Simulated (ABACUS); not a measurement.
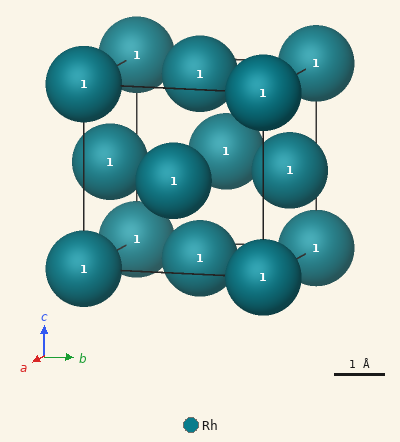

*The input geometry (spheres-only view of the cell 4 times as large as that of the calculation, set on its symmetry axes, seen slightly off an axis; atoms are numbered from 1 in the order of the input).*

Run report: Rh, band-structure run

System: Rh (1 atom in the cell).
Method: Kohn-Sham DFT of a periodic cell, PBE, PseudoDojo NC SR 0.4.1 PBE standard, no spin polarisation (ABACUS 3.10.1).

The structure derives from an entry of the Crystallography Open Database. It belongs to a series of runs on one base structure; here: bands on the converged density.

**Input**
```
INPUT_PARAMETERS
suffix              Rh
calculation         nscf
basis_type          lcao
pseudo_dir          ./
orbital_dir         ./
symmetry            -1
dft_functional      pbe
ecutwfc             100.0
pseudo_rcut         10
nspin               1
nbands              19
ks_solver           genelpa
smearing_method     fd
smearing_sigma      0.00367493
scf_thr             1e-07
scf_nmax            100
mixing_type         broyden
mixing_beta         0.7
init_chg            file
out_band            1
```

**File STRU**
```
ATOMIC_SPECIES
Rh 102.9055 Rh.upf

NUMERICAL_ORBITAL
Rh_confined-atom_7au_4s3p3d1f.orb

LATTICE_CONSTANT
1.8897261246

LATTICE_VECTORS
0.0000000000 1.8978500000 1.8978500000
1.8978500000 0.0000000000 1.8978500000
1.8978500000 1.8978500000 0.0000000000

ATOMIC_POSITIONS
Direct

Rh
0.0
1
0.0000000000 0.0000000000 0.0000000000 1 1 1
```

**File KPT**
```
K_POINTS
12
Line
0.00000000 0.00000000 0.00000000 10 // G
0.50000000 0.00000000 0.50000000 10 // X
0.50000000 0.25000000 0.75000000 10 // W
0.37500000 0.37500000 0.75000000 10 // K
0.00000000 0.00000000 0.00000000 10 // G
0.50000000 0.50000000 0.50000000 10 // L
0.62500000 0.25000000 0.62500000 10 // U
0.50000000 0.25000000 0.75000000 10 // W
0.50000000 0.50000000 0.50000000 10 // L
0.37500000 0.37500000 0.75000000 1 // K
0.62500000 0.25000000 0.62500000 10 // U
0.50000000 0.00000000 0.50000000 1 // X
```

Run as:
```bash
OMP_NUM_THREADS=1 mpirun -np 4 abacus > log
```

**What the program printed**
```
ABACUS v3.10.1

               Atomic-orbital Based Ab-initio Computation at UStc

 ------------------------------------------------------------------------------------

 READING GENERAL INFORMATION
                           global_out_dir = OUT.Rh/
                           global_in_card = INPUT
                               pseudo_dir = ./
                              orbital_dir = ./
                                    DSIZE = 4
                                    GSIZE = 1

 READING UNITCELL INFORMATION
                                    ntype = 1
                  lattice constant (Bohr) = 1.88973
              lattice constant (Angstrom) = 1

 READING ATOM TYPE 1
                               atom label = Rh
                      L=0, number of zeta = 4
                      L=1, number of zeta = 3
                      L=2, number of zeta = 3
                      L=3, number of zeta = 1
             number of atom for this type = 1

                        TOTAL ATOM NUMBER = 1
DIRECT COORDINATES
    atom                   x                   y                   z     mag                  vx                  vy                  vz
taud_Rh1            0.0000000000        0.0000000000        0.0000000000  0.0000        0.0000000000        0.0000000000        0.0000000000

                          Volume (Bohr^3) = 92.2597
                             Volume (A^3) = 13.6715

 Lattice vectors: (Cartesian coordinate: in unit of a_0)
                   +0            +1.89785            +1.89785
             +1.89785                  +0            +1.89785
             +1.89785            +1.89785                  +0
 Reciprocal vectors: (Cartesian coordinate: in unit of 2 pi/a_0)
            -0.263456           +0.263456           +0.263456
            +0.263456           -0.263456           +0.263456
            +0.263456           +0.263456           -0.263456
 The esolver type has been set to : ksdft_lcao

                PAO radial cut off (Bohr) = 10

 Read in pseudopotential file is Rh.upf
                     pseudopotential type = NC
          exchange-correlation functional = PBE
                 nonlocal core correction = 1
                        valence electrons = 17
                                     lmax = 2
                           number of zeta = 4
                     number of projectors = 6
                           L of projector = 0
                           L of projector = 0
                           L of projector = 1
                           L of projector = 1
                           L of projector = 2
                           L of projector = 2
     initial pseudo atomic orbital number = 10

 SETUP THE ELECTRONS NUMBER
            electron number of element Rh = 17
      total electron number of element Rh = 17
            AUTOSET number of electrons:  = 17
                           occupied bands = 9
                                   NLOCAL = 35
                                   NBANDS = 19
                                   NBANDS = 19
                                   NLOCAL = 35

%%%%%%%%%%%%%%%%%%%%%%%%%%%%%%%%%%%%%%%%%%%%%%%%%%%%%%%%%%%%%%%%%%%%%%%%%%%%%%%%%%%%%%%%%%%%%%%%%%%%%%%%%%
 Warning: the number of valence electrons in pseudopotential > 9 for Rh: [Kr] 4d8 5s1
 Pseudopotentials with additional electrons can yield (more) accurate outcomes, but may be less efficient.
 If you're confident that your chosen pseudopotential is appropriate, you can safely ignore this warning.
%%%%%%%%%%%%%%%%%%%%%%%%%%%%%%%%%%%%%%%%%%%%%%%%%%%%%%%%%%%%%%%%%%%%%%%%%%%%%%%%%%%%%%%%%%%%%%%%%%%%%%%%%%

 SETUP THE PLANE WAVE BASIS
 energy cutoff for charge/potential (unit:Ry) = 400
            fft grid for charge/potential = [ 36, 36, 36 ]
                        fft grid division = [ 3, 3, 3 ]
        big fft grid for charge/potential = [ 12, 12, 12 ]
                                     nbxx = 432
                                     nrxx = 11664

 SETUP PLANE WAVES FOR CHARGE/POTENTIAL
                    number of plane waves = 12387
                         number of sticks = 703

 PARALLEL PW FOR CHARGE/POTENTIAL
     PROC   COLUMNS(POT)             PW
        1            176           3097
        2            176           3098
        3            176           3097
        4            175           3095
 --------------- sum -------------------
        4            703          12387
                            number of |g| = 172
                                  max |g| = 36.0927
                                  min |g| = 0.208227

----------- Double Check Mixing Parameters Begin ------------
mixing_type: broyden
mixing_beta: 0.7
mixing_gg0: 1
mixing_gg0_min: 0.1
mixing_ndim: 8
----------- Double Check Mixing Parameters End ------------

 SETUP K-POINTS
                                    nspin = 1
                                   nkstot = 102
K-POINTS DIRECT COORDINATES
 KPOINTS    DIRECT_X    DIRECT_Y    DIRECT_Z  WEIGHT
       1  0.00000000  0.00000000  0.00000000  1.0000
       2  0.05000000  0.00000000  0.05000000  1.0000
       3  0.10000000  0.00000000  0.10000000  1.0000
       4  0.15000000  0.00000000  0.15000000  1.0000
       5  0.20000000  0.00000000  0.20000000  1.0000
       6  0.25000000  0.00000000  0.25000000  1.0000
       7  0.30000000  0.00000000  0.30000000  1.0000
       8  0.35000000  0.00000000  0.35000000  1.0000
       9  0.40000000  0.00000000  0.40000000  1.0000
      10  0.45000000  0.00000000  0.45000000  1.0000
      11  0.50000000  0.00000000  0.50000000  1.0000
      12  0.50000000  0.02500000  0.52500000  1.0000
      13  0.50000000  0.05000000  0.55000000  1.0000
      14  0.50000000  0.07500000  0.57500000  1.0000
      15  0.50000000  0.10000000  0.60000000  1.0000
      16  0.50000000  0.12500000  0.62500000  1.0000
      17  0.50000000  0.15000000  0.65000000  1.0000
      18  0.50000000  0.17500000  0.67500000  1.0000
      19  0.50000000  0.20000000  0.70000000  1.0000
      20  0.50000000  0.22500000  0.72500000  1.0000
      21  0.50000000  0.25000000  0.75000000  1.0000
      22  0.48750000  0.26250000  0.75000000  1.0000
      23  0.47500000  0.27500000  0.75000000  1.0000
      24  0.46250000  0.28750000  0.75000000  1.0000
      25  0.45000000  0.30000000  0.75000000  1.0000
      26  0.43750000  0.31250000  0.75000000  1.0000
      27  0.42500000  0.32500000  0.75000000  1.0000
      28  0.41250000  0.33750000  0.75000000  1.0000
      29  0.40000000  0.35000000  0.75000000  1.0000
      30  0.38750000  0.36250000  0.75000000  1.0000
[... 72 further k points ...]

           k-point number in this process = 102
       minimum distributed K point number = 102

[... K-POINTS CARTESIAN COORDINATES: 102 rows ...]

[... K-POINTS DIRECT COORDINATES: 102 rows ...]

 SETUP PLANE WAVES FOR WAVE FUNCTIONS
     energy cutoff for wavefunc (unit:Ry) = 100
              fft grid for wave functions = [ 36, 36, 36 ]
                    number of plane waves = 2085
                         number of sticks = 211

 PARALLEL PW FOR WAVE FUNCTIONS
     PROC   COLUMNS(POT)             PW
        1             52            520
        2             53            521
        3             53            522
        4             53            522
 --------------- sum -------------------
        4            211           2085

 SET NONLOCAL PSEUDOPOTENTIAL PROJECTORS
 max number of nonlocal projetors among all species is 6

 -------------------------------------------
 NONSELF-CONSISTENT
 -------------------------------------------

 SETUP SEARCHING RADIUS FOR PROGRAM TO SEARCH ADJACENT ATOMS
                  longest orb rcut (Bohr) = 7
   longest nonlocal projector rcut (Bohr) = 1.42
                     search radius (Bohr) = 16.8
              searching radius is (Bohr)) = 16.8
         searching radius unit is (Bohr)) = 1.89
                         PeriodicBoundary = 1
                        Radius(unit:lat0) = 8.91
                                   glayer = [ 6, 6, 6 ]
                             glayer_minus = [ 5, 5, 5 ]

Find the coordinate range of the input atom(unit:lat0).
                                  min_tau = [ -19, -19, -19 ]
                                  max_tau = [ 19, 19, 19 ]
                                BoxNumber = [ 11, 11, 11 ]

 SETUP EXTENDED REAL SPACE GRID FOR GRID INTEGRATION
                          real space grid = [ 36, 36, 36 ]
                 big cell numbers in grid = [ 12, 12, 12 ]
             meshcell numbers in big cell = [ 3, 3, 3 ]
                        extended fft grid = [ 21, 21, 21 ]
                dimension of extened grid = [ 55, 55, 55 ]
                            UnitCellTotal = 125
              Atom number in sub-FFT-grid = 1
    Local orbitals number in sub-FFT-grid = 35
                                ParaV.nnr = 45684
                                 init_chg = file
 try to read charge from file
 Read in the charge density: OUT.Rh//Rh-CHARGE-DENSITY.restart

 LCAO ALGORITHM --------------- ION=   1  ELEC=   1--------------------------------
[... levels at 102 k points of this process ...]

 Density error is 0.00000000000
----------------------------------------------------------
     Energy           Rydberg                 eV
----------------------------------------------------------
 E_KohnSham     -234.5343441323      -3191.0034568925
 E_KS(sigma->0) -234.5333902558      -3190.9904787365
 E_Harris       -234.5343441323      -3191.0034568925
 E_band         -5.6953296527        -77.4889352646
 E_one_elec     -49.5990479102       -674.8296669538
 E_Hartree      37.6523047802        512.2858878432
 E_xc           -37.8574197651       -515.0766203836
 E_Ewald        -184.7282734841      -2513.3571010861
 E_entropy(-TS) -0.0019077531        -0.0259563121
 E_descf        0.0000000000         0.0000000000
 E_exx          0.0000000000         0.0000000000
 E_Fermi        1.7107847754         23.2764209969
----------------------------------------------------------

 charge density convergence is achieved
 final etot is -3191.0034569 eV
 EFERMI = 23.276420997 eV

 STATE ENERGY(eV) AND OCCUPATIONS    NSPIN == 1
 1/102 kpoint (Cartesian) = 0.0000 0.0000 0.0000 (367 pws)
       1       -56.0805      0.0196078
       2       -23.5373      0.0196078
       3       -23.5373      0.0196078
       4       -23.5373      0.0196078
       5        14.8596      0.0196078
       6        19.7404      0.0196078
       7        19.7404      0.0196078
       8        19.7404      0.0196078
       9        21.8497      0.0196078
      10        21.8497      0.0196078
      11        39.0577        0.00000
      12        44.6142        0.00000
      13        44.6142        0.00000
      14        44.6142        0.00000
      15        55.1476        0.00000
      16        55.1476        0.00000
      17        55.1476        0.00000
      18        61.9423        0.00000
      19        61.9423        0.00000

 2/102 kpoint (Cartesian) = 0.0000 0.026346 0.0000 (378 pws)
       1       -56.0768      0.0196078
       2       -23.5557      0.0196078
       3       -23.5441      0.0196078
       4       -23.5441      0.0196078
       5        14.9939      0.0196078
       6        19.6493      0.0196078
       7        19.8099      0.0196078
       8        19.8099      0.0196078
       9        21.7533      0.0196078
      10        21.8837      0.0196078
      11        39.2421        0.00000
      12        44.3457        0.00000
      13        44.6334        0.00000
      14        44.6334        0.00000
      15        54.4603        0.00000
      16        54.4603        0.00000
      17        55.2530        0.00000
      18        60.1275        0.00000
      19        62.7231        0.00000

 3/102 kpoint (Cartesian) = 0.0000 0.052691 0.0000 (379 pws)
       1       -56.0660      0.0196078
       2       -23.6087      0.0196078
       3       -23.5638      0.0196078
       4       -23.5638      0.0196078
       5        15.3803      0.0196078
       6        19.3932      0.0196078
       7        20.0168      0.0196078
       8        20.0168      0.0196078
       9        21.4864      0.0196078
      10        21.9833      0.0196078
      11        39.7907        0.00000
      12        43.5711        0.00000
      13        44.5990        0.00000
      14        44.5990        0.00000
      15        53.1619        0.00000
      16        53.1619        0.00000
      17        55.5623        0.00000
      18        57.1916        0.00000
      19        63.7299        0.00000

 4/102 kpoint (Cartesian) = 0.0000 0.079037 0.0000 (380 pws)
       1       -56.0491      0.0196078
       2       -23.6902      0.0196078
       3       -23.5944      0.0196078
       4       -23.5944      0.0196078
       5        15.9750      0.0196078
       6        19.0162      0.0196078
       7        20.3551      0.0196078
       8        20.3551      0.0196078
       9        21.1248      0.0196078
      10        22.1412      0.0196078
      11        40.6462        0.00000
      12        42.6559        0.00000
      13        44.2325        0.00000
      14        44.2325        0.00000
      15        52.2659        0.00000
      16        52.2659        0.00000
      17        54.2144        0.00000
      18        56.0906        0.00000
      19        62.0933        0.00000

 5/102 kpoint (Cartesian) = 0.0000 0.10538 0.0000 (380 pws)
       1       -56.0277      0.0196078
       2       -23.7910      0.0196078
       3       -23.6329      0.0196078
       4       -23.6329      0.0196078
       5        16.6612      0.0196078
       6        18.5740      0.0196078
       7        20.8139      0.0196078
       8        20.8139      0.0196078
       9        20.8312      0.0196078
      10        22.3452      0.0196078
      11        41.7055        0.00000
      12        41.9652        0.00000
      13        43.2683        0.00000
      14        43.2683        0.00000
      15        51.3415        0.00000
      16        52.3546        0.00000
      17        52.3546        0.00000
      18        56.8846        0.00000
      19        60.3749        0.00000

 6/102 kpoint (Cartesian) = 0.0000 0.13173 0.0000 (396 pws)
       1       -56.0040      0.0196078
       2       -23.9006      0.0196078
       3       -23.6754      0.0196078
       4       -23.6754      0.0196078
       5        17.1738      0.0196078
       6        18.1195      0.0196078
       7        20.9101      0.0196078
       8        21.3743      0.0196078
       9        21.3743      0.0196078
      10        22.5785      0.0196078
      11        41.3798        0.00000
      12        41.8205        0.00000
      13        41.8205        0.00000
      14        42.8492        0.00000
      15        48.7789        0.00000
      16        53.4603        0.00000
      17        53.4603        0.00000
      18        58.0124        0.00000
      19        58.7249        0.00000

[... levels at 96 further k points ...]

 --------------------------------------------
 !FINAL_ETOT_IS -3191.003456892527 eV
 --------------------------------------------

 Output bands in file: OUT.Rh/BANDS_1.dat
```

**Results in brief**

| quantity | value |
| --- | --- |
| outcome | converged |
| space group (tolerance 0.01 Å) | Fm-3m (225) |
| electrons treated | 17 |
| Fermi energy of the self-consistent step | 22.833 eV |
| hardware | 4 threads of AMD EPYC (Zen 3), 16 GiB of memory available, shared host |
| wall time | 0.92 s (CPU time 3.4 s) |
| peak memory | 0.36 GiB |

Points of doubt noted for this run: home made orbitals.
